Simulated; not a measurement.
# Moving the knobs of a GW run on Ta2O5 (P2/m)

Aim: change settings of a G0W0 run on Ta2O5 (P2/m) and see what moves.

Program: an electronic-structure code. Level of theory: G0W0 on LDA, plane waves, PAW; PAW set soft_1. Results are calculated unless marked as measured.

## 1. The structure

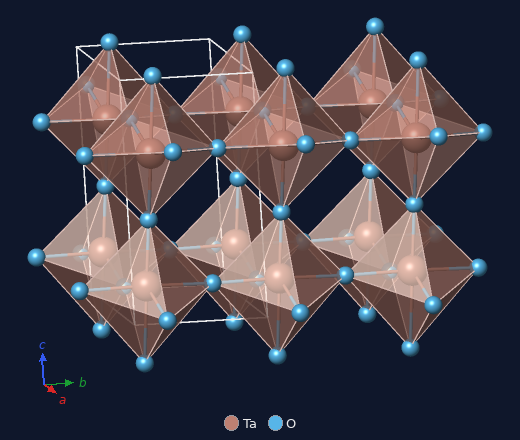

The starting structure, seen slightly off an axis (tantalum pink, oxygen blue). 2×2×1 cells are drawn. Some periodic images of atoms are drawn too.

The cell and positions are those that the Materials Project relaxed with its own functionals (PBE, PBE+U or r2SCAN), kept fixed. Spin-orbit coupling is left out unless a step names it.

## 2. The base run: 4×4×2 mesh, 219 empty bands, screening to 100 eV, PAW set soft_1 files

Now the one-shot GW correction: screening in the RPA, then the self-energy of the levels asked for. This step takes PAW set soft_1 files.

input.yaml

```yaml
crystal:
  lattice:
    - [3.8414080139, 0.0, 0.0]
    - [0.0, 3.86271575, 0.0]
    - [-1.8189421445, 0.0, 6.5289594201]
  atoms:
    - { symbol: Ta, position: [0.64953073, 0.0, 0.79131453] }
    - { symbol: Ta, position: [0.35046927, 0.0, 0.20868547] }
    - { symbol: O, position: [0.6621243, 0.5, 0.79832929] }
    - { symbol: O, position: [0.3378757, 0.5, 0.20167071] }
    - { symbol: O, position: [0.18976057, 0.0, 0.87062125] }
    - { symbol: O, position: [0.81023943, 0.0, 0.12937875] }
    - { symbol: O, position: [0.5, 0.0, 0.5] }
kpoints:
  mp_grid: { grid: [4, 4, 2] }
hamiltonian:
  xc: lda
  pseudopotentials: { kind: paw, paw: { folder: soft_1 }, xc_functional: pbe }
scf:
  occupations: { method: fixed }
gw:
  n_empty_bands: 219
  ecut_chi: 100
  qp_bands: [v2, c2]
  qp_kpoints: band_edges
  screening: { model: contour_deformation }
```

Started as:

```
dft run input.yaml --threads 2 --pin off --max-ram 92160MiB --backend cuda --events-out ev --progress --plain --runs-dir out --devices 1 --max-vram 13GiB
```

Numbers of over 12 decimals in the logs are rounded to 6 here.

Log:

```text
GPUs: using 1 of 1 available (devices: 1).
Engine: dft, x86_64-unknown-linux-gnu
Pseudopotentials: kind: paw
Pseudopotential: Ta, paw, valence charge 13, recommended cutoff 420 eV (normal), soft_1/Ta.paw
Pseudopotential: O, paw, valence charge 6, recommended cutoff 420 eV (normal), soft_1/O.paw
Functional definition: SPW92
  exchange = slater_x
  correlation = pw_c
device memory: the entry about to start is reckoned to put 1.0 GiB on a device that reports 48.7 GiB free (of which the cap on the GPU budget leaves the run 13.0 GiB)
GPU FFT provider: cuFFT
GPU libraries: cuBLAS 13.8.2, cuFFT 12.4.0, cuSOLVER 12.3.4
Crystal: 7 atoms, lattice volume = 96.878 Å³
Basis set: ecut = 420 eV, 1913 PW (Γ)
Bands: 35, of which v1, the nominal top of the filled ones, is band 28 counted from 1 (27 counted from 0)
Symmetry: 4 space group operations
Space group: P2/m (ITA 10), of the structure as read, at distance tolerance 4.6e-5 Å
k-points: 18 of 32
Non-local potential: Ta, projectors of the file, l = 0: 3, l = 1: 2, l = 2: 2, l = 3: 1
Non-local potential: O, projectors of the file, l = 0: 2, l = 1: 2, l = 2: 1
PAW form: soft (Blöchl's): semilocal exchange-correlation on the pseudo side does not see the compensation charge
PAW frozen core: Ta, regenerated for the run's functional, and the local potential with it (the file was generated under x = pbe(κ = 0.804, μ = 0.219515), c = pbe(β = 0.066725))
PAW frozen core: O, regenerated for the run's functional, and the local potential with it (the file was generated under x = pbe(κ = 0.804, μ = 0.219515), c = pbe(β = 0.066725))
PAW one-centre angular grid: Ta, 590 points (default); XC on 64 Gauss nodes
PAW one-centre angular grid: O, 110 points (default); XC on 64 Gauss nodes
Initial density: superposition of atomic densities (chi_scale 0.1, normalization cell, long waves kept (reshape's long-wave potential 0.02 eV rms))
Initial wavefunctions: pseudopotential atomic-orbital guess
GPU buffer pool allocated for 34992 grid points (all kernels)
GPU transforms: local potential and band sums: pruned to the plane-wave sphere, on 25×25×45
Functional: x = slater, c = lda
SCF iter   1: F=—  HF=-22151.318964 eV  |F-HF|=—  |Δ(HF+E_count)|=         —  Δρ=6.33e-2  dr2=3.45e0  ethr=3.10e-3  ⟨swp⟩=3.7  Hψ=2229  notcnv=0  defer=64
preconditioner: auto → Resta (q_TF=auto, 2.490 Å⁻¹)  ε∞=5.2  [insulator: Δε(μ)=2.581 eV  Ē_g=11.633 eV  n_scr=26 (ndim 8)  ℏωp=23.9 eV  f_vac=0.085  ε∞_Penn≈5.2]
SCF iter   2: F=—  HF=-22150.678916 eV  |F-HF|=—  |Δ(HF+E_count)|=   6.40e-1  Δρ=3.35e-2  dr2=7.40e-1  ethr=3.10e-3  ⟨swp⟩=2.0  Hψ=1117  notcnv=0  defer=59
SCF iter   3: F=—  HF=-22150.522545 eV  |F-HF|=—  |Δ(HF+E_count)|=   1.56e-1  Δρ=1.49e-2  dr2=2.51e-1  ethr=1.32e-3  ⟨swp⟩=2.1  Hψ=902  notcnv=0  defer=83
[...]
E_kinetic    = 1608.360761
  E_local      = -4417.567659  (includes V_loc(G=0)·N_el)
  E_nonlocal   = 264.581273
  E_hartree    = 1662.831609
  E_xc         = -982.040109
  E_vxc        = -911.709349  (∫ρ·V_xc dr)
  E_paw        = -16875.600497  (= ΣΔE_a)
  E_vpaw       = -438.608796  (= ΣTr[D̂ρ^β])
  E_aug_tail   = 0.004222  (compensation charges beyond the density's cutoff)
  E_ewald      = -3412.031471
  E_core_change = 1.002601  (= ΣΔE_core)
  E_smearing   = -0.000000  (= −TS)
  E_closure    = -0.000000  (closes the sum)
  Σ components = -22150.459271   (vs F -22150.459271, Δ=0.00e0)
--- Band table (eV; the first three rows and the last of 18) ---
  k-point 0: bands = [... 24 lower, 5.7027, 5.8061, 6.0064, 6.0231, 8.8009, 9.1958, 9.3494, 10.8723, ... 3 higher]
  k-point 1: bands = [... 24 lower, 5.7068, 5.7485, 5.8399, 5.8403, 8.7603, 9.2407, 9.3234, 10.7121, ... 3 higher]
  k-point 2: bands = [... 24 lower, 4.7095, 5.1459, 5.2377, 5.9826, 10.4151, 10.8179, 10.8907, 10.9877, ... 3 higher]
  k-point 17: bands = [... 24 lower, 4.6448, 5.9312, 6.5287, 6.6540, 9.7217, 11.5962, 12.1426, 12.7537, ... 3 higher]
--- G₀W₀: contour deformation, 6 samples at zero and on the imaginary axis and 1 off it, 32 q-points, 219 empty bands' worth ---
  eigenvalues of the whole cell's RPA ε∞ on this k-mesh (on a slab, of 1 + 4πα/V) = 4.8028, 4.9763, 7.5450; static W/v taken at q = 0 is 0.176485
  gw.qp_kpoints: band_edges: 12 of 18 stored k-points solved, in 1 pass; an edge of the gap read off the rows below is read off those points alone
    valence top: of the k-points left out ik 3 came nearest to being solved in a further pass, in band 28 (counted from 1, as in the quasiparticle table): it holds the edge there only if its correction is more favourable than any solved in that band by at least 0.501 eV; those differ by 0.075 eV
    conduction bottom: of the k-points left out ik 15 came nearest to being solved in a further pass, in band 29 (counted from 1, as in the quasiparticle table): it holds the edge there only if its correction is more favourable than any solved in that band by at least 0.922 eV; those differ by 0.134 eV
    ik  band        ε_KS         Σx   Σc(E_QP)       V_xc       Z   E_QP_lin       E_QP  E_QP is
     0    27      6.0064   -27.6995     4.7663   -22.6878  0.7443     5.7599     5.7608  root
     0    28      6.0231   -25.4893     4.5308   -20.7416  0.7268     5.8053     5.8062  root
     0    29      8.8009   -13.1697    -4.4791   -18.8464  0.7943    10.0188     9.9983  root
     0    30      9.1958   -13.3864    -4.6783   -19.3027  0.7900    10.4575    10.4338  root
     1    27      5.8399   -27.6562     4.6934   -22.7075  0.7461     5.5834     5.5845  root
     1    28      5.8403   -24.9707     4.5254   -20.1970  0.7228     5.5907     5.5920  root
     1    29      8.7603   -13.1103    -4.4630   -18.7651  0.7949     9.9721     9.9520  root
     1    30      9.2407   -13.4450    -4.7043   -19.3942  0.7893    10.5099    10.4856  root
[...]
17    27      6.5287   -26.1649     4.8220   -21.1444  0.7297     6.3295     6.3302  root
    17    28      6.6540   -26.3653     4.8292   -21.3515  0.7296     6.4688     6.4694  root
    17    29      9.7217   -13.5156    -4.9232   -19.7630  0.7804    11.0777    11.0459  root
    17    30     11.5962   -15.1255    -5.3461   -21.8967  0.7449    13.0681    13.0213  root
[key lines of the parts left out:]
SCF converged after 11 iterations
Free energy (F): -22150.459271 eV
Fermi energy:    6.653993 eV
```

It took 18 s on 1 × NVIDIA H100 80GB HBM3 (shared by 6 runs) with 2 threads of AMD EPYC 7R13 (Zen 3), shared host; peak memory 1.3 GiB.

Reading the cycles: dr2 is the Hartree energy of the density residual (eV), the measure of convergence; HF is the Harris–Foulkes estimate of the energy, which meets the free energy F at convergence.

This step gave:

```
bands summed                                 : 247
RPA ε∞ on this mesh (eigenvalues)            : 4.803, 4.976, 7.545
plane waves in the screening matrix          : 221
q-points in the mesh                         : 32
G0W0 gap on the mesh                         : 3.483 eV
k of the valence top                         : -0.5, -0.5, -0.5
k of the conduction bottom                   : 0, 0, -0.5
starting gap on the mesh                     : 2.106 eV
Z at the valence top                         : 0.7296
Z at the conduction bottom                   : 0.7949
least direct G0W0 gap on the computed points : 4.192 eV
```

The gap on the mesh goes from 2.11 eV to 3.48 eV, a correction of +1.38 eV. Between the two edge states, bare exchange in place of the xc potential would open the gap by 10.67 eV, and correlation takes back 9.29 eV.

## 3. Variant: potentials

Other atomic data (norm-conserving) test the pseudisation: the cutoff goes from 420 to 1142.88 eV, with the same valence electrons.

This step: G0W0 on LDA, plane waves, norm-conserving pseudopotentials.

input.yaml: that of step 2 with these lines changed.

```diff
@@ -17,3 +17,3 @@
   xc: lda
-  pseudopotentials: { kind: paw, paw: { folder: soft_1 }, xc_functional: pbe }
+  pseudopotentials: { kind: nc }
 scf:
```

Log:

```text
GPUs: using 1 of 1 available (devices: 1).
[...]
GPU FFT provider: cuFFT
GPU libraries: cuBLAS 13.8.2, cuFFT 12.4.0, cuSOLVER 12.3.4
Crystal: 7 atoms, lattice volume = 96.878 Å³
Basis set: ecut = 1142.878222 eV, 8497 PW (Γ)
Bands: 35, of which v1, the nominal top of the filled ones, is band 28 counted from 1 (27 counted from 0)
[... 1 set-up line as in the run before ...]
[...]
k-points: 18 of 32
[...]
GPU buffer pool allocated for 151875 grid points (all kernels)
[...]
SCF iter   1: F=—  HF=-5803.323327 eV  |F-HF|=—  |Δ(HF+E_count)|=         —  Δρ=7.18e-2  dr2=4.49e0  ethr=3.10e-3  ⟨swp⟩=5.4  Hψ=2606  notcnv=0  defer=79
[...]
SCF iter  10: F=-5801.922177 eV  HF=-5801.922177 eV  |F-HF|=1.95e-8  |Δ(HF+E_count)|=   2.48e-7  Δρ=6.86e-6  dr2=5.44e-8  ethr=1.79e-10  ⟨swp⟩=12.3  Hψ=2369  notcnv=0
SCF 1 converged in 10 iterations: F = -5801.922177 eV  dr2 = 5.44e-8
[...]
0    27      5.9606   -27.6260     4.7815   -22.5982  0.7437     5.7133     5.7143  root
     0    28      6.0046   -25.4818     4.5463   -20.7087  0.7263     5.7769     5.7779  root
     0    29      8.7901   -13.1029    -4.5546   -18.8356  0.7938     9.9879     9.9681  root
     0    30      9.1857   -13.3206    -4.7560   -19.2941  0.7894    10.4261    10.4032  root
     1    27      5.7897   -27.6000     4.7050   -22.6390  0.7456     5.5326     5.5337  root
     1    28      5.8263   -24.9809     4.5393   -20.1835  0.7224     5.5669     5.5682  root
     1    29      8.7493   -13.0446    -4.5382   -18.7551  0.7944     9.9410     9.9216  root
     1    30      9.2308   -13.3789    -4.7825   -19.3857  0.7887    10.4785    10.4551  root
[...]
17    27      6.5112   -26.2189     4.8307   -21.1755  0.7295     6.2977     6.2985  root
    17    28      6.6361   -26.4209     4.8379   -21.3836  0.7294     6.4360     6.4366  root
    17    29      9.7112   -13.4418    -4.9968   -19.7450  0.7799    11.0485    11.0176  root
    17    30     11.5819   -15.0553    -5.4103   -21.8731  0.7445    13.0348    12.9893  root
[key lines of the parts left out:]
SCF converged after 10 iterations
Free energy (F): -5801.922177 eV
Fermi energy:    6.636085 eV
```

It took 50 s on 1 × NVIDIA H100 80GB HBM3 (shared by 6 runs) with 2 threads; peak memory 1.8 GiB.

The G0W0 gap on the mesh is 3.485 eV.

Against the base:

```tsv
setting	base	variant
files	PAW set soft_1	norm-conserving
```

```tsv
quantity	variant	base
starting gap on the mesh	2.113	2.106
G0W0 gap on the mesh	3.485	3.483
least direct G0W0 gap on the computed points	4.190	4.192
Z at the valence top	0.729	0.730
Z at the conduction bottom	0.794	0.795
```

## 4. Variant: potentials

This step: G0W0 on LDA, plane waves, PAW.

input.yaml: that of step 3 with these lines changed.

```diff
@@ -17,3 +17,3 @@
   xc: lda
-  pseudopotentials: { kind: nc }
+  pseudopotentials: { kind: paw, source: dft }
 scf:
```

Log:

```text
GPUs: using 1 of 1 available (devices: 1).
[...]
GPU FFT provider: cuFFT
GPU libraries: cuBLAS 13.8.2, cuFFT 12.4.0, cuSOLVER 12.3.4
Crystal: 7 atoms, lattice volume = 96.878 Å³
Basis set: ecut = 930 eV, 6263 PW (Γ)
Bands: 51, of which v1, the nominal top of the filled ones, is band 42 counted from 1 (41 counted from 0)
[... 1 set-up line as in the run before ...]
[...]
k-points: 18 of 32
[...]
GPU buffer pool allocated for 162000 grid points (all kernels)
[...]
SCF iter   1: F=—  HF=-35847.090763 eV  |F-HF|=—  |Δ(HF+E_count)|=         —  Δρ=7.65e-2  dr2=4.47e0  ethr=3.10e-3  ⟨swp⟩=4.4  Hψ=3076  notcnv=0  defer=107
[...]
SCF iter  11: F=-35845.288870 eV  HF=-35845.288870 eV  |F-HF|=1.03e-7  |Δ(HF+E_count)|=   1.78e-8  Δρ=8.12e-6  dr2=7.09e-8  ethr=1.19e-10  ⟨swp⟩=10.4  Hψ=3568  notcnv=0
SCF 1 converged in 11 iterations: F = -35845.288870 eV  dr2 = 7.09e-8
[...]
0    41      7.6241   -26.8309     4.6595   -21.9310  0.7360     7.3826     7.3836  root
     0    42      7.6241   -26.8309     4.6595   -21.9310  0.7360     7.3826     7.3836  root
     0    43     10.3875   -13.1618    -4.5102   -18.8355  0.7932    11.5700    11.5509  root
     0    44     10.7841   -13.3709    -4.7127   -19.2879  0.7889    12.0106    11.9884  root
     1    41      7.4403   -25.1096     4.5275   -20.3249  0.7234     7.1817     7.1830  root
     1    42      7.4558   -27.9340     4.7080   -22.9642  0.7466     7.1928     7.1939  root
     1    43     10.3463   -13.1003    -4.4942   -18.7523  0.7939    11.5227    11.5040  root
     1    44     10.8295   -13.4295    -4.7391   -19.3800  0.7882    12.0636    12.0409  root
[...]
17    41      8.1166   -26.1783     4.8220   -21.1515  0.7301     7.9111     7.9118  root
    17    42      8.2410   -26.3707     4.8287   -21.3510  0.7300     8.0495     8.0501  root
    17    43     11.3144   -13.5075    -4.9559   -19.7552  0.7795    12.6361    12.6062  root
    17    44     13.1947   -15.1018    -5.3821   -21.8823  0.7443    14.6377    14.5932  root
[key lines of the parts left out:]
SCF converged after 11 iterations
Free energy (F): -35845.288870 eV
Fermi energy:    8.241009 eV
```

It took 50 s on 1 × NVIDIA H100 80GB HBM3 (shared by 6 runs) with 2 threads; peak memory 1.7 GiB.

The G0W0 gap on the mesh is 3.454 eV.

Against the base:

```tsv
setting	base	variant
files	PAW set soft_1	hard PAW
```

```tsv
quantity	variant	base
starting gap on the mesh	2.105	2.106
G0W0 gap on the mesh	3.454	3.483
least direct G0W0 gap on the computed points	4.167	4.192
Z at the valence top	0.730	0.730
Z at the conduction bottom	0.794	0.795
```

## 5. Variant: frequency model

A plasmon pole stands in for the full frequency dependence of the screening; this run shows what that costs in accuracy.

This step: G0W0 on LDA, plane waves, PAW; PAW set soft_1.

input.yaml: that of step 4 with these lines changed.

```diff
@@ -17,3 +17,3 @@
   xc: lda
-  pseudopotentials: { kind: paw, source: dft }
+  pseudopotentials: { kind: paw, paw: { folder: soft_1 }, xc_functional: pbe }
 scf:
@@ -25,2 +25,2 @@
   qp_kpoints: band_edges
-  screening: { model: contour_deformation }
+  screening: { model: godby_needs }
```

Log:

```text
GPUs: using 1 of 1 available (devices: 1).
[...]
GPU FFT provider: cuFFT
GPU libraries: cuBLAS 13.8.2, cuFFT 12.4.0, cuSOLVER 12.3.4
Crystal: 7 atoms, lattice volume = 96.878 Å³
Basis set: ecut = 420 eV, 1913 PW (Γ)
Bands: 35, of which v1, the nominal top of the filled ones, is band 28 counted from 1 (27 counted from 0)
[... 1 set-up line as in the run before ...]
[...]
k-points: 18 of 32
[...]
GPU buffer pool allocated for 34992 grid points (all kernels)
[...]
SCF iter   1: F=—  HF=-22151.318964 eV  |F-HF|=—  |Δ(HF+E_count)|=         —  Δρ=6.33e-2  dr2=3.45e0  ethr=3.10e-3  ⟨swp⟩=3.7  Hψ=2229  notcnv=0  defer=64
[...]
SCF iter  11: F=-22150.459271 eV  HF=-22150.459271 eV  |F-HF|=1.50e-8  |Δ(HF+E_count)|=   5.15e-9  Δρ=4.96e-6  dr2=2.46e-8  ethr=1.79e-10  ⟨swp⟩=10.0  Hψ=1858  notcnv=0
SCF 1 converged in 11 iterations: F = -22150.459271 eV  dr2 = 2.46e-8
[...]
0    27      6.0064   -27.6995     4.8250   -22.6878  0.7795     5.8194     5.8197  root
     0    28      6.0231   -25.4893     4.5633   -20.7416  0.7713     5.8384     5.8387  root
     0    29      8.8009   -13.1697    -4.4364   -18.8464  0.8251    10.0481    10.0412  root
     0    30      9.1958   -13.3864    -4.6231   -19.3027  0.8233    10.4967    10.4890  root
     1    27      5.8399   -27.6562     4.7488   -22.7075  0.7816     5.6397     5.6400  root
     1    28      5.8403   -24.9707     4.5420   -20.1970  0.7712     5.6082     5.6087  root
     1    29      8.7603   -13.1103    -4.4219   -18.7651  0.8254    10.0000     9.9932  root
     1    30      9.2407   -13.4450    -4.6472   -19.3942  0.8229    10.5506    10.5427  root
[...]
17    27      6.5287   -26.1649     4.8725   -21.1444  0.7694     6.3805     6.3807  root
    17    28      6.6540   -26.3653     4.8849   -21.3515  0.7690     6.5250     6.5251  root
    17    29      9.7217   -13.5156    -4.8294   -19.7630  0.8203    11.1492    11.1396  root
    17    30     11.5962   -15.1255    -5.1351   -21.8967  0.8075    13.2589    13.2322  root
[key lines of the parts left out:]
SCF converged after 11 iterations
Free energy (F): -22150.459271 eV
Fermi energy:    6.653993 eV
```

Run time: 26 s. Hardware: 1 × NVIDIA H100 80GB HBM3 (shared by 6 runs) with 2 threads; peak memory 1.3 GiB.

The G0W0 gap on the mesh is 3.468 eV.

Against the base:

```tsv
setting	base	variant
frequency model	contour deformation	plasmon pole
```

```tsv
quantity	variant	base
starting gap on the mesh	2.106	2.106
G0W0 gap on the mesh	3.468	3.483
least direct G0W0 gap on the computed points	4.202	4.192
Z at the valence top	0.769	0.730
Z at the conduction bottom	0.825	0.795
```

## 6. Results

```yaml
base: 3.48 eV, 18 s
potentials: 3.48 eV, 50 s
potentials: 3.45 eV, 50 s
frequency_model: 3.47 eV, 26 s
```

In words: Potentials: the gap moves by +0.002 eV and the time by a factor of 2.8 (the plane-wave cutoff goes from 420 to 1142.88 eV). Potentials: the gap moves by −0.03 eV and the time by a factor of 2.8 (the plane-wave cutoff goes from 420 to 930 eV). Frequency model: the gap moves by −0.01 eV. All runs here use a coarse mesh and modest cutoffs; they test settings and are not final values. The 4×4×2 mesh is coarse for this cell (its supercell is 14 Å along the shortest edge). The RPA ε∞ on it, from the LDA start, is 4.80, 4.98 and 7.55; such meshes misread the long-range screening, most where the gap is narrow. The many-body steps are scalar-relativistic: spin-orbit coupling is not in them.

[Paths, hosts, dates, memory and timing lines, banners, echoed tables and standing remarks are left out of the program output.]

[Logs are printed without paths, hosts, clocks, repeated set-up lines and the standing remarks that a program may print on its own settings, such as how far it seeks lower states.]

[Runs of the session that timed out or met a known fault of the program may be left out.]

[Cells called generated may have been cut or substituted from an entry of the Crystallography Open Database or the Materials Project.]

[Hosts, paths, dates, database ids (printed as entryN), source tags and the programs' standing remarks are cut or masked in the printed files.]
